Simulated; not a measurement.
# Relaxation around W on the Na site in Na₂WO₄

W on the Na site in Na₂WO₄, a crystal with space group Fd3̄m: charge state +3, in a supercell of 56 atoms. The atoms were relaxed with LDA.

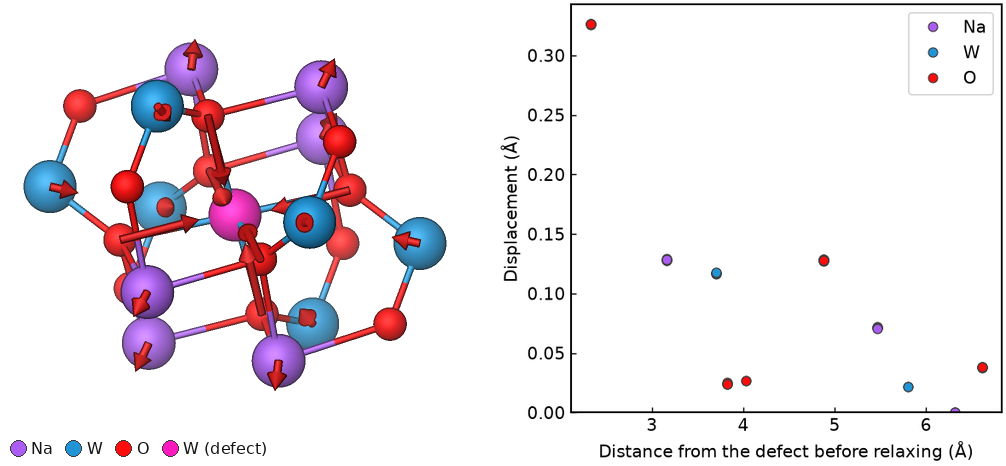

Left: the surroundings of the defect before relaxing, with arrows 5 times as long as the displacements. Right: how far each other atom moves.

The nearest neighbours of the W atom are six O. Their distance from it shrinks from 2.33 to 2.00 Å on average. The largest displacement of another atom is 0.33 Å; beyond 4.5 Å, half the shortest distance between a defect and its periodic image, no atom moves by more than 0.13 Å.

The run (relaxation of atoms, LDA, Na15W9O32, 56 atoms, charge +3, k-mesh 1×1×1, cutoff 420 eV) took 47 s on 4 threads of Arm Neoverse V2, shared host.
